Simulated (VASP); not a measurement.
# Run report: TiSe$_{2}$, geometry relaxation (part 1 of 6)

The run: geometry relaxation of TiSe$_{2}$ (slab, 9 atoms in the cell). Method and program: Kohn-Sham DFT of a periodic cell, LDA, VASP PAW LDA potentials, recommended, no spin polarisation (VASP 6.6.1).

The structure derives from an entry of the Crystallography Open Database.

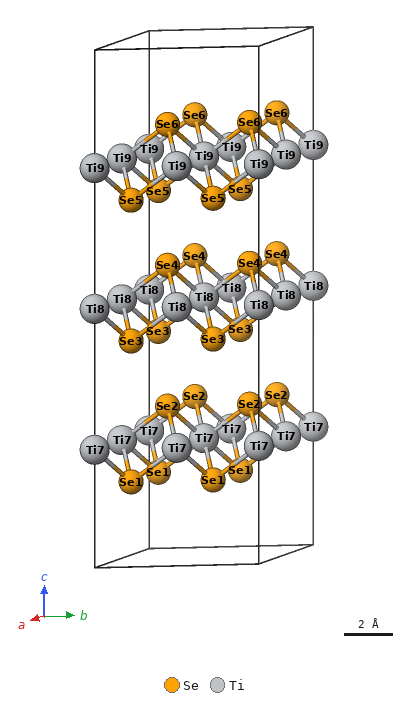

Figure 1. The structure as given in the input (ball-and-stick view of the 2 × 2 repeat of the cell, with the vacuum cut short, seen slightly off an axis; atoms are numbered from 1 in the order of the input). An atom can appear more than once, as a periodic image.

## Results in brief

- outcome: converged
- electrons treated: 72
- free energy: −60.8033 eV
- gap on the k-point mesh: none (metallic)
- final volume: 337.32 Å³
- largest force (length of the vector) at the end: 0.008 eV/Å
- hardware: 4 threads of AMD EPYC (Zen 5), 128 GiB of memory available, shared host
- wall time: 24 min (CPU time 1.6 h)
- peak memory: 0.59 GiB

The volume changed by more than 5 % on the plane waves of the start, so the result carries a basis error; a second relaxation from the end is advised.

## INCAR
```
PREC = Accurate
ENCUT = 600
EDIFF = 1E-6
ISMEAR = 0
SIGMA = 0.03
LREAL = F
LASPH = T
NELM = 80
ALGO = Normal
ISIF = 3
LWAVE = F
LCHARG = F
GGA = CA
IBRION = 2
NSW = 90
EDIFFG = -0.01
LATTICE_CONSTRAINTS = .TRUE. .TRUE. .FALSE.
KPAR = 4
```

## KPOINTS
```
regular mesh
0
Gamma
  12 12 1
```

## POSCAR
```
TiSe2
1.0
    3.5360000000      0.0000000000      0.0000000000
   -1.7680000000      3.0622658300      0.0000000000
    0.0000000000      0.0000000000     33.0724416000
Se Ti
6 3
Direct
    0.6666666700      0.3333333300      0.2721298900
    0.3333333300      0.6666666700      0.3647883600
    0.6666666700      0.3333333300      0.4536707700
    0.3333333300      0.6666666700      0.5463292300
    0.6666666700      0.3333333300      0.6352116400
    0.3333333300      0.6666666700      0.7278701100
    0.0000000000      0.0000000000      0.3184591200
    0.0000000000      0.0000000000      0.5000000000
    0.0000000000      0.0000000000      0.6815408800
```

Command:
```bash
cat potpaw_LDA.64/Se/POTCAR potpaw_LDA.64/Ti_sv/POTCAR > POTCAR
mpirun -np 4 vasp_std > vasp.out
```

## OSZICAR
```
N       E                     dE             d eps       ncg     rms          rms(c)
DAV:   1     0.794892786621E+03    0.79489E+03   -0.35791E+04  1826   0.166E+03
DAV:   2     0.453612721994E+02   -0.74953E+03   -0.73573E+03  1957   0.430E+02
DAV:   3    -0.569578052570E+02   -0.10232E+03   -0.10002E+03  2390   0.141E+02
DAV:   4    -0.689016503364E+02   -0.11944E+02   -0.11918E+02  2692   0.430E+01
DAV:   5    -0.699939803352E+02   -0.10923E+01   -0.10921E+01  2388   0.101E+01    0.213E+01
DAV:   6    -0.656297374785E+02    0.43642E+01   -0.12532E+02  2137   0.560E+01    0.198E+01
DAV:   7    -0.622647373878E+02    0.33650E+01   -0.95030E+01  2210   0.457E+01    0.908E+00
DAV:   8    -0.605996006979E+02    0.16651E+01   -0.95792E+00  2102   0.162E+01    0.246E+00
DAV:   9    -0.607263592705E+02   -0.12676E+00   -0.18372E+00  2601   0.536E+00    0.314E+00
DAV:  10    -0.606382876629E+02    0.88072E-01   -0.75472E-01  2305   0.410E+00    0.168E+00
DAV:  11    -0.606272617238E+02    0.11026E-01   -0.73939E-01  2376   0.302E+00    0.820E-01
DAV:  12    -0.606116471444E+02    0.15615E-01   -0.15842E-01  2387   0.169E+00    0.232E-01
DAV:  13    -0.606109638275E+02    0.68332E-03   -0.24487E-02  2356   0.692E-01    0.164E-01
DAV:  14    -0.606107645699E+02    0.19926E-03   -0.42797E-03  2158   0.273E-01    0.652E-02
DAV:  15    -0.606108567466E+02   -0.92177E-04   -0.87691E-04  2412   0.129E-01    0.716E-02
DAV:  16    -0.606110066450E+02   -0.14990E-03   -0.63443E-04  2417   0.122E-01    0.275E-02
DAV:  17    -0.606111631004E+02   -0.15646E-03   -0.87877E-05  2204   0.368E-02    0.128E-02
DAV:  18    -0.606113861944E+02   -0.22309E-03   -0.57682E-05  2065   0.282E-02    0.145E-02
DAV:  19    -0.606116121721E+02   -0.22598E-03   -0.30521E-05  1900   0.188E-02    0.736E-03
DAV:  20    -0.606116749438E+02   -0.62772E-04   -0.96527E-06  1908   0.137E-02    0.105E-02
DAV:  21    -0.606117323822E+02   -0.57438E-04   -0.10805E-05  1884   0.164E-02    0.240E-03
DAV:  22    -0.606117535853E+02   -0.21203E-04   -0.11941E-06  1412   0.402E-03    0.144E-03
DAV:  23    -0.606117709674E+02   -0.17382E-04   -0.82112E-07  1340   0.306E-03    0.920E-04
DAV:  24    -0.606117736704E+02   -0.27030E-05   -0.29109E-07  1236   0.224E-03    0.104E-03
DAV:  25    -0.606117755421E+02   -0.18716E-05   -0.15844E-07  1236   0.189E-03    0.650E-04
DAV:  26    -0.606117767980E+02   -0.12559E-05   -0.89318E-08  1172   0.103E-03    0.444E-04
DAV:  27    -0.606117781045E+02   -0.13065E-05   -0.64450E-08  1124   0.132E-03    0.315E-04
DAV:  28    -0.606117789891E+02   -0.88459E-06   -0.33795E-08  1084   0.634E-04
   1 F= -.60611779E+02 E0= -.60611272E+02  d E =-.606118E+02
       N       E                     dE             d eps       ncg     rms          rms(c)
DAV:   1    -0.630094490982E+02   -0.23977E+01   -0.75489E+01  1858   0.716E+01    0.127E+01
DAV:   2    -0.614853674620E+02    0.15241E+01   -0.14803E+01  2034   0.279E+01    0.500E+00
DAV:   3    -0.612120830092E+02    0.27328E+00   -0.86447E+00  2301   0.141E+01    0.541E+00
DAV:   4    -0.606851270562E+02    0.52696E+00   -0.26194E+00  2224   0.959E+00    0.981E-01
DAV:   5    -0.607715962504E+02   -0.86469E-01   -0.97134E-01  2646   0.388E+00    0.194E+00
DAV:   6    -0.607209380580E+02    0.50658E-01   -0.44593E-01  2296   0.277E+00    0.101E+00
DAV:   7    -0.607274787986E+02   -0.65407E-02   -0.30698E-02  2239   0.898E-01    0.668E-01
DAV:   8    -0.607413995709E+02   -0.13921E-01   -0.60785E-02  2692   0.878E-01    0.420E-01
DAV:   9    -0.607405981726E+02    0.80140E-03   -0.45280E-02  2558   0.877E-01    0.141E-01
DAV:  10    -0.607410681102E+02   -0.46994E-03   -0.67589E-03  2259   0.353E-01    0.130E-01
DAV:  11    -0.607411051226E+02   -0.37012E-04   -0.56298E-04  2409   0.101E-01    0.104E-01
DAV:  12    -0.607410748432E+02    0.30279E-04   -0.50797E-04  2331   0.950E-02    0.553E-02
DAV:  13    -0.607410913253E+02   -0.16482E-04   -0.21302E-04  2200   0.703E-02    0.384E-02
DAV:  14    -0.607410904692E+02    0.85608E-06   -0.19614E-04  2198   0.465E-02    0.232E-02
DAV:  15    -0.607410977223E+02   -0.72531E-05   -0.15424E-05  2069   0.176E-02    0.110E-02
DAV:  16    -0.607411063841E+02   -0.86618E-05   -0.10698E-05  1987   0.157E-02    0.667E-03
DAV:  17    -0.607411066588E+02   -0.27467E-06   -0.20375E-06  1248   0.960E-03
   2 F= -.60741107E+02 E0= -.60740097E+02  d E =-.129328E+00
       N       E                     dE             d eps       ncg     rms          rms(c)
DAV:   1    -0.609536333166E+02   -0.21253E+00   -0.60967E+00  1917   0.209E+01    0.372E+00
DAV:   2    -0.608539649921E+02    0.99668E-01   -0.16877E+00  1949   0.923E+00    0.163E+00
DAV:   3    -0.608078423596E+02    0.46123E-01   -0.10468E+00  2195   0.481E+00    0.171E+00
DAV:   4    -0.607656771252E+02    0.42165E-01   -0.32639E-01  2287   0.318E+00    0.549E-01
DAV:   5    -0.607755306749E+02   -0.98535E-02   -0.30007E-01  2510   0.186E+00    0.719E-01
DAV:   6    -0.607645376823E+02    0.10993E-01   -0.54420E-02  2422   0.101E+00    0.303E-01
DAV:   7    -0.607649416673E+02   -0.40398E-03   -0.73778E-03  2489   0.355E-01    0.172E-01
DAV:   8    -0.607658233429E+02   -0.88168E-03   -0.26013E-03  2314   0.234E-01    0.789E-02
DAV:   9    -0.607660724916E+02   -0.24915E-03   -0.31812E-03  2838   0.202E-01    0.573E-02
DAV:  10    -0.607660411038E+02    0.31388E-04   -0.10727E-03  2285   0.126E-01    0.196E-02
DAV:  11    -0.607660570113E+02   -0.15907E-04   -0.12810E-04  2460   0.441E-02    0.205E-02
DAV:  12    -0.607660572889E+02   -0.27760E-06   -0.11400E-05  2262   0.193E-02    0.100E-02
DAV:  13    -0.607660596628E+02   -0.23739E-05   -0.66889E-06  1809   0.117E-02    0.299E-03
DAV:  14    -0.607660620818E+02   -0.24191E-05   -0.77970E-07  1152   0.475E-03    0.278E-03
DAV:  15    -0.607660629576E+02   -0.87580E-06   -0.88230E-07  1177   0.397E-03
   3 F= -.60766063E+02 E0= -.60764988E+02  d E =-.154284E+00
       N       E                     dE             d eps       ncg     rms          rms(c)
DAV:   1    -0.607861798171E+02   -0.20118E-01   -0.91845E-01  1737   0.761E+00    0.841E-01
DAV:   2    -0.607833926603E+02    0.27872E-02   -0.15435E-01  1945   0.272E+00    0.451E-01
DAV:   3    -0.607803967049E+02    0.29960E-02   -0.39439E-02  2296   0.995E-01    0.370E-01
DAV:   4    -0.607784939994E+02    0.19027E-02   -0.21809E-02  2373   0.861E-01    0.176E-01
DAV:   5    -0.607796975867E+02   -0.12036E-02   -0.19974E-02  2460   0.505E-01    0.269E-01
DAV:   6    -0.607782973995E+02    0.14002E-02   -0.10266E-02  2315   0.372E-01    0.602E-02
DAV:   7    -0.607783795175E+02   -0.82118E-04   -0.33730E-04  2170   0.790E-02    0.348E-02
DAV:   8    -0.607784104258E+02   -0.30908E-04   -0.29561E-04  2708   0.627E-02    0.210E-02
DAV:   9    -0.607784090084E+02    0.14174E-05   -0.10362E-04  2440   0.396E-02    0.825E-03
DAV:  10    -0.607784108814E+02   -0.18729E-05   -0.11135E-05  2086   0.134E-02    0.522E-03
DAV:  11    -0.607784113749E+02   -0.49353E-06   -0.22331E-06  1287   0.782E-03
   4 F= -.60778411E+02 E0= -.60777428E+02  d E =-.123484E-01
       N       E                     dE             d eps       ncg     rms          rms(c)
DAV:   1    -0.608491676689E+02   -0.70757E-01   -0.66246E+00  1769   0.204E+01    0.229E+00
DAV:   2    -0.608250925057E+02    0.24075E-01   -0.10871E+00  1949   0.721E+00    0.119E+00
DAV:   3    -0.608052357244E+02    0.19857E-01   -0.29303E-01  2347   0.270E+00    0.980E-01
DAV:   4    -0.607969124765E+02    0.83232E-02   -0.20646E-01  2415   0.234E+00    0.719E-01
DAV:   5    -0.608005432113E+02   -0.36307E-02   -0.25918E-01  2577   0.185E+00    0.721E-01
DAV:   6    -0.607904970362E+02    0.10046E-01   -0.53092E-02  2238   0.107E+00    0.215E-01
DAV:   7    -0.607905788741E+02   -0.81838E-04   -0.54250E-03  2510   0.309E-01    0.931E-02
DAV:   8    -0.607908714737E+02   -0.29260E-03   -0.20161E-03  2421   0.199E-01    0.568E-02
DAV:   9    -0.607909242944E+02   -0.52821E-04   -0.10222E-03  2472   0.128E-01    0.448E-02
DAV:  10    -0.607909057239E+02    0.18571E-04   -0.26854E-04  2488   0.715E-02    0.242E-02
DAV:  11    -0.607909066549E+02   -0.93099E-06   -0.52416E-05  2520   0.276E-02    0.984E-03
DAV:  12    -0.607909075316E+02   -0.87673E-06   -0.80581E-06  1979   0.138E-02
   5 F= -.60790908E+02 E0= -.60790187E+02  d E =-.248446E-01
       N       E                     dE             d eps       ncg     rms          rms(c)
DAV:   1    -0.607916554344E+02   -0.74878E-03   -0.68211E-02  1716   0.207E+00    0.229E-01
DAV:   2    -0.607914799841E+02    0.17545E-03   -0.12118E-02  2039   0.760E-01    0.130E-01
DAV:   3    -0.607913775472E+02    0.10244E-03   -0.49544E-03  2346   0.320E-01    0.136E-01
DAV:   4    -0.607913546313E+02    0.22916E-04   -0.59399E-03  2459   0.283E-01    0.124E-01
DAV:   5    -0.607910780203E+02    0.27661E-03   -0.27410E-03  2486   0.238E-01    0.480E-02
DAV:   6    -0.607910618928E+02    0.16127E-04   -0.26363E-04  2401   0.902E-02    0.197E-02
DAV:   7    -0.607910657797E+02   -0.38869E-05   -0.19138E-05  2128   0.213E-02    0.108E-02
DAV:   8    -0.607910690087E+02   -0.32290E-05   -0.89662E-06  2356   0.109E-02    0.330E-03
DAV:   9    -0.607910693649E+02   -0.35616E-06   -0.37738E-06  1737   0.894E-03
   6 F= -.60791069E+02 E0= -.60790274E+02  d E =-.250064E-01
       N       E                     dE             d eps       ncg     rms          rms(c)
DAV:   1    -0.607905606112E+02    0.50840E-03   -0.13962E-01  1882   0.349E+00    0.217E-01
DAV:   2    -0.607919520341E+02   -0.13914E-02   -0.23110E-02  2021   0.893E-01    0.120E-01
DAV:   3    -0.607921143740E+02   -0.16234E-03   -0.64267E-03  2356   0.384E-01    0.166E-01
DAV:   4    -0.607917352684E+02    0.37911E-03   -0.50579E-03  2438   0.274E-01    0.777E-02
DAV:   5    -0.607916507860E+02    0.84482E-04   -0.12733E-03  2452   0.172E-01    0.381E-02
DAV:   6    -0.607916349375E+02    0.15849E-04   -0.18523E-04  2223   0.661E-02    0.136E-02
DAV:   7    -0.607916370430E+02   -0.21055E-05   -0.20076E-05  2582   0.199E-02    0.103E-02
DAV:   8    -0.607916389429E+02   -0.18999E-05   -0.14596E-05  2340   0.165E-02    0.508E-03
DAV:   9    -0.607916392226E+02   -0.27968E-06   -0.52148E-06  1747   0.945E-03
   7 F= -.60791639E+02 E0= -.60790862E+02  d E =-.569858E-03
       N       E                     dE             d eps       ncg     rms          rms(c)
DAV:   1    -0.607916378207E+02    0.11222E-05   -0.75227E-04  1906   0.255E-01    0.166E-02
DAV:   2    -0.607916454591E+02   -0.76384E-05   -0.12877E-04  2037   0.663E-02    0.930E-03
DAV:   3    -0.607916460233E+02   -0.56418E-06   -0.32466E-05  2212   0.274E-02    0.117E-02
DAV:   4    -0.607916443005E+02    0.17228E-05   -0.24679E-05  1897   0.202E-02    0.653E-03
DAV:   5    -0.607916438693E+02    0.43117E-06   -0.86316E-06  1697   0.142E-02
   8 F= -.60791644E+02 E0= -.60790865E+02  d E =-.574504E-03
       N       E                     dE             d eps       ncg     rms          rms(c)
DAV:   1    -0.607913510810E+02    0.29322E-03   -0.45725E-02  1952   0.225E+00    0.781E-02
DAV:   2    -0.607919319195E+02   -0.58084E-03   -0.72176E-03  1658   0.469E-01    0.402E-02
DAV:   3    -0.607919264960E+02    0.54235E-05   -0.44389E-04  2263   0.124E-01    0.296E-02
DAV:   4    -0.607919413631E+02   -0.14867E-04   -0.31003E-04  2444   0.756E-02    0.358E-02
DAV:   5    -0.607919228474E+02    0.18516E-04   -0.28182E-04  2355   0.678E-02    0.179E-02
DAV:   6    -0.607919190016E+02    0.38459E-05   -0.58234E-05  2315   0.315E-02    0.657E-03
DAV:   7    -0.607919187787E+02    0.22281E-06   -0.68494E-06  1677   0.130E-02
   9 F= -.60791919E+02 E0= -.60791124E+02  d E =-.274909E-03
       N       E                     dE             d eps       ncg     rms          rms(c)
DAV:   1    -0.607875419276E+02    0.43771E-02   -0.41065E-01  1957   0.675E+00    0.232E-01
DAV:   2    -0.607927372552E+02   -0.51953E-02   -0.64446E-02  1649   0.140E+00    0.123E-01
DAV:   3    -0.607926648258E+02    0.72429E-04   -0.36226E-03  2207   0.358E-01    0.812E-02
DAV:   4    -0.607926477896E+02    0.17036E-04   -0.69864E-04  2220   0.157E-01    0.495E-02
DAV:   5    -0.607927670718E+02   -0.11928E-03   -0.18120E-03  2518   0.173E-01    0.926E-02
DAV:   6    -0.607926215295E+02    0.14554E-03   -0.13497E-03  2560   0.141E-01    0.195E-02
DAV:   7    -0.607926175214E+02    0.40081E-05   -0.88285E-05  2332   0.406E-02    0.144E-02
DAV:   8    -0.607926200626E+02   -0.25412E-05   -0.14532E-05  2120   0.205E-02    0.927E-03
DAV:   9    -0.607926206989E+02   -0.63636E-06   -0.42596E-06  1913   0.111E-02
  10 F= -.60792621E+02 E0= -.60791780E+02  d E =-.976830E-03
       N       E                     dE             d eps       ncg     rms          rms(c)
DAV:   1    -0.607732086176E+02    0.19411E-01   -0.16411E+00  1949   0.135E+01    0.462E-01
DAV:   2    -0.607938750778E+02   -0.20666E-01   -0.25682E-01  1640   0.281E+00    0.252E-01
DAV:   3    -0.607936604957E+02    0.21458E-03   -0.15483E-02  2224   0.723E-01    0.174E-01
DAV:   4    -0.607938597898E+02   -0.19929E-03   -0.69634E-03  2403   0.373E-01    0.170E-01
DAV:   5    -0.607941191689E+02   -0.25938E-03   -0.13173E-02  2580   0.446E-01    0.189E-01
DAV:   6    -0.607933709954E+02    0.74817E-03   -0.44001E-03  2301   0.249E-01    0.330E-02
DAV:   7    -0.607933789415E+02   -0.79461E-05   -0.22096E-04  2588   0.718E-02    0.247E-02
DAV:   8    -0.607933905000E+02   -0.11558E-04   -0.81480E-05  2435   0.433E-02    0.186E-02
DAV:   9    -0.607933880571E+02    0.24429E-05   -0.42197E-05  2391   0.298E-02    0.360E-03
DAV:  10    -0.607933887855E+02   -0.72844E-06   -0.48034E-06  1792   0.101E-02
  11 F= -.60793389E+02 E0= -.60792473E+02  d E =-.174492E-02
       N       E                     dE             d eps       ncg     rms          rms(c)
DAV:   1    -0.607934337840E+02   -0.45727E-04   -0.38517E-03  1984   0.659E-01    0.195E-02
DAV:   2    -0.607934851299E+02   -0.51346E-04   -0.59730E-04  1679   0.127E-01    0.963E-03
DAV:   3    -0.607934854662E+02   -0.33629E-06   -0.25750E-05  2209   0.295E-02    0.638E-03
DAV:   4    -0.607934856464E+02   -0.18017E-06   -0.30773E-06  1712   0.103E-02
  12 F= -.60793486E+02 E0= -.60792572E+02  d E =-.968608E-04
       N       E                     dE             d eps       ncg     rms          rms(c)
DAV:   1    -0.607933069143E+02    0.17855E-03   -0.34593E-02  1981   0.197E+00    0.574E-02
DAV:   2    -0.607937773327E+02   -0.47042E-03   -0.54363E-03  1685   0.382E-01    0.405E-02
DAV:   3    -0.607938253843E+02   -0.48052E-04   -0.91171E-04  2475   0.141E-01    0.568E-02
DAV:   4    -0.607937679810E+02    0.57403E-04   -0.49782E-04  2405   0.867E-02    0.185E-02
DAV:   5    -0.607937673925E+02    0.58852E-06   -0.56912E-05  2211   0.357E-02    0.111E-02
DAV:   6    -0.607937654759E+02    0.19167E-05   -0.16561E-05  1990   0.207E-02    0.413E-03
DAV:   7    -0.607937656943E+02   -0.21841E-06   -0.32363E-06  1668   0.905E-03
  13 F= -.60793766E+02 E0= -.60792851E+02  d E =-.376909E-03
       N       E                     dE             d eps       ncg     rms          rms(c)
DAV:   1    -0.607924344152E+02    0.13311E-02   -0.13838E-01  1981   0.395E+00    0.114E-01
DAV:   2    -0.607942893127E+02   -0.18549E-02   -0.21564E-02  1640   0.763E-01    0.556E-02
DAV:   3    -0.607943017007E+02   -0.12388E-04   -0.10142E-03  2194   0.181E-01    0.413E-02
DAV:   4    -0.607943633376E+02   -0.61637E-04   -0.84665E-04  2348   0.116E-01    0.642E-02
DAV:   5    -0.607942910592E+02    0.72278E-04   -0.39832E-04  2460   0.858E-02    0.170E-02
DAV:   6    -0.607942904465E+02    0.61267E-06   -0.33012E-05  2433   0.321E-02    0.830E-03
DAV:   7    -0.607942903746E+02    0.71859E-07   -0.11542E-05  2221   0.176E-02    0.631E-03
DAV:   8    -0.607942904061E+02   -0.31404E-07   -0.28862E-06  1345   0.109E-02
  14 F= -.60794290E+02 E0= -.60793371E+02  d E =-.901621E-03
       N       E                     dE             d eps       ncg     rms          rms(c)
DAV:   1    -0.607878227013E+02    0.64677E-02   -0.55251E-01  1981   0.790E+00    0.229E-01
DAV:   2    -0.607952200417E+02   -0.73973E-02   -0.86037E-02  1640   0.153E+00    0.111E-01
DAV:   3    -0.607952469570E+02   -0.26915E-04   -0.37665E-03  2137   0.355E-01    0.752E-02
DAV:   4    -0.607954438252E+02   -0.19687E-03   -0.22241E-03  2444   0.200E-01    0.111E-01
DAV:   5    -0.607952310746E+02    0.21275E-03   -0.17450E-03  2552   0.164E-01    0.390E-02
DAV:   6    -0.607952232411E+02    0.78335E-05   -0.15819E-04  2320   0.637E-02    0.178E-02
DAV:   7    -0.607952220657E+02    0.11753E-05   -0.46055E-05  2657   0.358E-02    0.121E-02
DAV:   8    -0.607952223812E+02   -0.31546E-06   -0.96515E-06  2073   0.177E-02
  15 F= -.60795222E+02 E0= -.60794300E+02  d E =-.183360E-02
       N       E                     dE             d eps       ncg     rms          rms(c)
DAV:   1    -0.607670335110E+02    0.28189E-01   -0.22127E+00  1973   0.158E+01    0.462E-01
DAV:   2    -0.607966198557E+02   -0.29586E-01   -0.34369E-01  1640   0.305E+00    0.227E-01
DAV:   3    -0.607967459541E+02   -0.12610E-03   -0.15062E-02  2171   0.713E-01    0.157E-01
DAV:   4    -0.607971247421E+02   -0.37879E-03   -0.60021E-03  2521   0.350E-01    0.180E-01
DAV:   5    -0.607969381917E+02    0.18655E-03   -0.94730E-03  2404   0.373E-01    0.129E-01
DAV:   6    -0.607966009938E+02    0.33720E-03   -0.26204E-03  2573   0.207E-01    0.359E-02
DAV:   7    -0.607966023784E+02   -0.13845E-05   -0.24784E-04  2390   0.793E-02    0.249E-02
DAV:   8    -0.607966019758E+02    0.40260E-06   -0.60178E-05  2329   0.423E-02    0.165E-02
DAV:   9    -0.607966015911E+02    0.38467E-06   -0.25610E-05  2298   0.260E-02    0.415E-03
```
